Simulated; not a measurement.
**C₂H₆BF₃O: inputs that go wrong**

3 inputs were typed for C₂H₆BF₃O. Each is run as it stands; the log then has to tell whether the result can be used.

Computed with an electronic-structure code, Gaussian basis. Level: the settings change from run to run.

**1. The molecule**

The geometry comes from an earlier relaxation with PBE0-D4 in a triple-zeta def2 set; it is a stationary point, not always the lowest conformer.

SMILES `C[O+](C)[B-](F)(F)F`, 13 atoms, charge 0, spin multiplicity 1.

Atoms are counted from 1 here; the program's logs count them from 0.

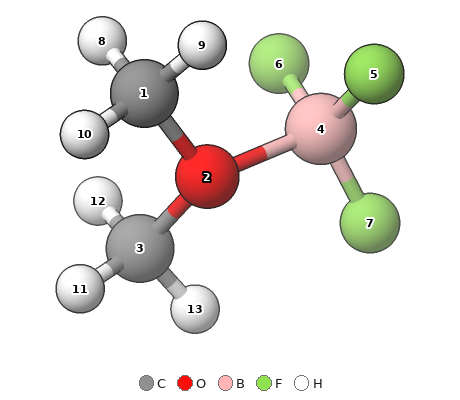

The structure; carbon grey, oxygen red, boron pink, fluorine green, hydrogen white; atoms are numbered from 1 in the order of the file.

**2. Try 1**

File in.yaml:

```yaml
crystal:
  periodic: [false, false, false]
  atoms:
    - {symbol: C, position_ang: [0.824739, 0.604203, 0.979999]}
    - {symbol: O, position_ang: [0.359250, -0.094551, -0.178641]}
    - {symbol: C, position_ang: [-0.122341, -1.407725, 0.123051]}
    - {symbol: B, position_ang: [-0.652778, 0.806781, -1.175787]}
    - {symbol: F, position_ang: [0.081507, 1.919348, -1.411273]}
    - {symbol: F, position_ang: [-1.759357, 1.002074, -0.407623]}
    - {symbol: F, position_ang: [-0.831891, -0.017163, -2.234783]}
    - {symbol: H, position_ang: [0.005715, 0.733833, 1.690976]}
    - {symbol: H, position_ang: [1.187788, 1.569731, 0.640776]}
    - {symbol: H, position_ang: [1.634449, 0.027043, 1.427330]}
    - {symbol: H, position_ang: [0.690648, -1.976634, 0.574978]}
    - {symbol: H, position_ang: [-0.973686, -1.344896, 0.804496]}
    - {symbol: H, position_ang: [-0.423646, -1.856742, -0.818599]}
basis:
  gaussian: {orbitals: cc-pVTZ-rifit, nuclear_model: gaussian}
magnetization: {spin_polarized: true, initial_magnetization: 0}
hamiltonian: {xc: {name: PBE-QIDH}}
```

The run is started by

```sh
dft run in.yaml --threads 4 --pin off --events-out ev --progress --plain --max-ram 11315MiB
```

Output:

```text
Functional definition: PBE-QIDH
  name "PBE-QIDH"
  cite "Brémond, Sancho-García, Pérez-Jiménez & Adamo, J. Chem. Phys. 141, 031101 (2014) doi:10.1063/1.4890314"
  cite "Perdew, Burke & Ernzerhof, Phys. Rev. Lett. 77, 3865 (1996) doi:10.1103/PhysRevLett.77.3865"
  parameter a = 3^(-1/3)
  parameter c = 1/3
  exchange = (1 - a)*pbe_x + a*exact_x
  correlation = (1 - c)*pbe_c + c*(mp2_os + mp2_ss)
Error: with its integrals the run needs 13.42 GiB of memory, and 11.04 GiB are given
refused for memory
```

Run time: 0.3 s. Hardware: 4 threads of Arm Neoverse V1, shared host.

Diagnosis: Refused before any calculation. The set cc-pVTZ-rifit is made for fitting, not for orbitals. The message speaks of memory, but more memory would only let a meaningless calculation run. To mend it, name an orbital basis such as cc-pVTZ, and keep the fitting set for the fitting key.

**3. Try 2**

File in.yaml:

```yaml
crystal:
  periodic: [false, false, false]
  atoms:
    - {symbol: C, position_ang: [0.824739, 0.604203, 0.979999]}
    - {symbol: O, position_ang: [0.359250, -0.094551, -0.178641]}
    - {symbol: C, position_ang: [-0.122341, -1.407725, 0.123051]}
    - {symbol: B, position_ang: [-0.652778, 0.806781, -1.175787]}
    - {symbol: F, position_ang: [0.081507, 1.919348, -1.411273]}
    - {symbol: F, position_ang: [-1.759357, 1.002074, -0.407623]}
    - {symbol: F, position_ang: [-0.831891, -0.017163, -2.234783]}
    - {symbol: H, position_ang: [0.005715, 0.733833, 1.690976]}
    - {symbol: H, position_ang: [1.187788, 1.569731, 0.640776]}
    - {symbol: H, position_ang: [1.634449, 0.027043, 1.427330]}
    - {symbol: H, position_ang: [0.690648, -1.976634, 0.574978]}
    - {symbol: H, position_ang: [-0.973686, -1.344896, 0.804496]}
    - {symbol: H, position_ang: [-0.423646, -1.856742, -0.818599]}
basis:
  gaussian: {orbitals: aug-pcseg-2, point_charges: [{charge: -1.00, position_ang: [5.325, 0.864, -0.728]}]}
magnetization: {spin_polarized: true, initial_magnetization: 2}
hamiltonian: {xc: {name: B3LYP-D3}, dispersion: d3bjatm}
output: {forces: true}
```

Same command.

Output:

```text
Error: YAML parse error: error: line 20 column 19: hamiltonian.xc: no functional is named "B3LYP-D3"; the names, which are not case-sensitive, are SVWN5, SPW92, PBE, PBE0, PBEsol, revPBE, revPBE0, RPBE, rPW86-PBE, HSE06, wPBEh, LC-wPBE, HISS, HF, BLYP, B3LYP, B3LYP5, BHLYP, CAM-B3LYP, r2SCAN, r2SCANh, r2SCAN0, r2SCAN50, B97, wB97, wB97X, wB97X-V, B97M-V, wB97M-V, B2PLYP, B2GP-PLYP, PBE0-DH, PBE-QIDH
  --> <input>:20:19
   |
18 |   gaussian: {orbitals: aug-pcseg-2, point_charges: [{charge: -1.00, position_ang: […
19 | magnetization: {spin_polarized: true, initial_magnetization: 2}
20 | hamiltonian: {xc: {name: B3LYP-D3}, dispersion: d3bjatm}
   |                   ^ hamiltonian.xc: no functional is named "B3LYP-D3"; the names, which are not case-sensitive, are SVWN5, SPW92, PBE, PBE0, PBEsol, revPBE, revPBE0, RPBE, rPW86-PBE, HSE06, wPBEh, LC-wPBE, HISS, HF, BLYP, B3LYP, B3LYP5, BHLYP, CAM-B3LYP, r2SCAN, r2SCANh, r2SCAN0, r2SCAN50, B97, wB97, wB97X, wB97X-V, B97M-V, wB97M-V, B2PLYP, B2GP-PLYP, PBE0-DH, PBE-QIDH
21 | output: {forces: true}
   |
```

It took 0.05 s on 4 threads of Arm Neoverse V1, shared host.

What is wrong: The program refused the input. The method's name isn't one that the program takes here. It also asks for charge 0 and multiplicity 3, another species or state than the molecule above. To mend it, name a functional that the program knows, and remove the point charge, and set charge and spin to those of the species named.

**4. Try 3**

File in.yaml:

```yaml
crystal:
  periodic: [false, false, false]
  atoms:
    - {symbol: C, position_ang: [0.824739, 0.604203, 0.979999]}
    - {symbol: O, position_ang: [0.359250, -0.094551, -0.178641]}
    - {symbol: C, position_ang: [-0.122341, -1.407725, 0.123051]}
    - {symbol: B, position_ang: [-0.652778, 0.806781, -1.175787]}
    - {symbol: F, position_ang: [0.081507, 1.919348, -1.411273]}
    - {symbol: F, position_ang: [-1.759357, 1.002074, -0.407623]}
    - {symbol: F, position_ang: [-0.831891, -0.017163, -2.234783]}
    - {symbol: H, position_ang: [0.005715, 0.733833, 1.690976]}
    - {symbol: H, position_ang: [1.187788, 1.569731, 0.640776]}
    - {symbol: H, position_ang: [1.634449, 0.027043, 1.427330]}
    - {symbol: H, position_ang: [0.690648, -1.976634, 0.574978]}
    - {symbol: H, position_ang: [-0.973686, -1.344896, 0.804496]}
    - {symbol: H, position_ang: [-0.423646, -1.856742, -0.818599]}
basis:
  gaussian: {orbitals: def2-mTZVP}
total_charge: 4
hamiltonian: {xc: {name: B97M-V}, pseudopotentials: {relativity: scalar}}
output: {forces: true}
```

The command is unchanged.

Output:

```text
Functional definition: B97M-V
  name "B97M-V"
  cite "Mardirossian & Head-Gordon, J. Chem. Phys. 142, 074111 (2015) doi:10.1063/1.4907719"
  cite "Becke, J. Chem. Phys. 107, 8554 (1997) doi:10.1063/1.475007"
  cite "Vydrov & Van Voorhis, J. Chem. Phys. 133, 244103 (2010) doi:10.1063/1.3521275"
  # Of w^i u^j: cxij and so on, Table III.
  parameter cx00 = 1.000
  parameter cx01 = 1.308
  parameter cx02 = 1.901
  parameter cx10 = 0.416
  parameter cx11 = 3.070
  parameter css00 = 1.000
  parameter css02 = -1.855
  parameter css10 = -5.668
  parameter css32 = -20.497
  parameter css42 = -20.364
  parameter cos00 = 1.000
  parameter cos01 = 1.573
  parameter cos03 = -6.298
  parameter cos10 = 2.535
  parameter cos32 = -6.427
  parameter b = 6.0
  parameter c = 0.01
  gx(w, u) = cx00 + cx01*u + cx02*u^2 + (cx10 + cx11*u)*w
  gss(w, u) = css00 + css02*u^2 + css10*w + (css32*w^3 + css42*w^4)*u^2
  gos(w, u) = cos00 + cos01*u + cos03*u^3 + cos10*w + cos32*w^3*u^2
  exchange = spin_sum(e_x_unif_s*gx(b97_w, b97_u_x))
  correlation = spin_sum(e_c_pw_mod_same_spin*gss(b97_w, b97_u_same))
      + integral(e_c_pw_mod_opposite_spin*gos(b97_w_opposite, b97_u_opposite)) + vv10(b, c)
1387 factors; their error is unknown
mean field evaluation 1: about -12915.4683 eV, gradient 1.7e2 eV
mean field evaluation 2: about -11264.5551 eV, gradient 5.2e2 eV
mean field evaluation 4: about -12898.2138 eV, gradient 1.8e2 eV
mean field evaluation 8: about -12973.5599 eV, gradient 6.8e0 eV
mean field evaluation 16: about -12974.1288 eV, gradient 2.1e-1 eV
mean field evaluation 32: about -12969.3524 eV, gradient 2.8e1 eV
mean field evaluation 64: about -12969.5922 eV, gradient 1.7e1 eV
mean field evaluation 96: about -12969.1873 eV, gradient 1.1e1 eV
mean field evaluation 128: about -12971.0823 eV, gradient 1.7e1 eV
mean field evaluation 160: about -12970.7653 eV, gradient 2.1e1 eV
mean field evaluation 192: about -12974.0200 eV, gradient 1.7e0 eV
mean field -12974.37997942 eV, -476.7996698932 hartree, gradient 5.3e-6 eV, S^2 0.000000; 10 other end points of the search recorded, 0 dependent functions left out
the calculation of the forces begins
reference -12974.38002958 eV, -476.7996717364 hartree; 27, 27 occupied and 129, 129 virtual orbitals, 1387 factors
Total energy: -12974.38002958 eV, -476.7996717364 hartree
Relativity: scalar
Atom 0 at     0.824739     0.604203     0.979999 Å, force     1.488174    -0.012776    -4.046346 eV/Å
Atom 1 at     0.359250    -0.094551    -0.178641 Å, force    -1.200089    -1.332330     4.452323 eV/Å
Atom 2 at    -0.122341    -1.407725     0.123051 Å, force     2.195595     1.461335    -3.411734 eV/Å
Atom 3 at    -0.652778     0.806781    -1.175787 Å, force    -2.105479     2.253882    -2.965328 eV/Å
Atom 4 at     0.081507     1.919348    -1.411273 Å, force     0.068800     0.265111    -0.383329 eV/Å
Atom 5 at    -1.759357     1.002074    -0.407623 Å, force     0.462988    -0.131899    -0.203878 eV/Å
Atom 6 at    -0.831891    -0.017163    -2.234783 Å, force    -0.020381     0.074035    -0.464423 eV/Å
Atom 7 at     0.005715     0.733833     1.690976 Å, force    -1.480871     0.352201     2.738956 eV/Å
Atom 8 at     1.187788     1.569731     0.640776 Å, force     0.568031     2.043535    -0.286471 eV/Å
Atom 9 at     1.634449     0.027043     1.427330 Å, force     1.623940    -1.244719     2.101252 eV/Å
Atom 10 at     0.690648    -1.976634     0.574978 Å, force     1.340868    -1.831912     1.851521 eV/Å
Atom 11 at    -0.973686    -1.344896     0.804496 Å, force    -2.038436    -0.818906     2.235731 eV/Å
Atom 12 at    -0.423646    -1.856742    -0.818599 Å, force    -0.903139    -1.077556    -1.618275 eV/Å
Dipole moment:     1.071585    -1.391389     2.081412 e Å
```

It took 47 s on 4 threads of Arm Neoverse V1, shared host.

Diagnosis: The run converged, but a converged run isn't a right one. The charge is far from anything that the molecule holds. It asks for charge +4; the species has 0. Its energy belongs to another ion. Cure: type the charge that the molecule really has.

**5. How the tries ended**

```csv
try,level,ended,cause,time
1,PBE-QIDH/cc-pVTZ-rifit,refused,"the set cc-pVTZ-rifit is made for fitting, not for orbitals",0.3 s
2,B3LYP-D3/aug-pcseg-2,refused,the method's name isn't one that the program takes here,0.05 s
3,B97M-V/def2-mTZVP,converged,the charge is far from anything that the molecule holds,47 s
```

2 refused, 1 converged. A refusal costs next to no computing time. The dangerous case is the input that converges on a wrong geometry, charge, spin, basis or grid: often only a look at the input shows it.
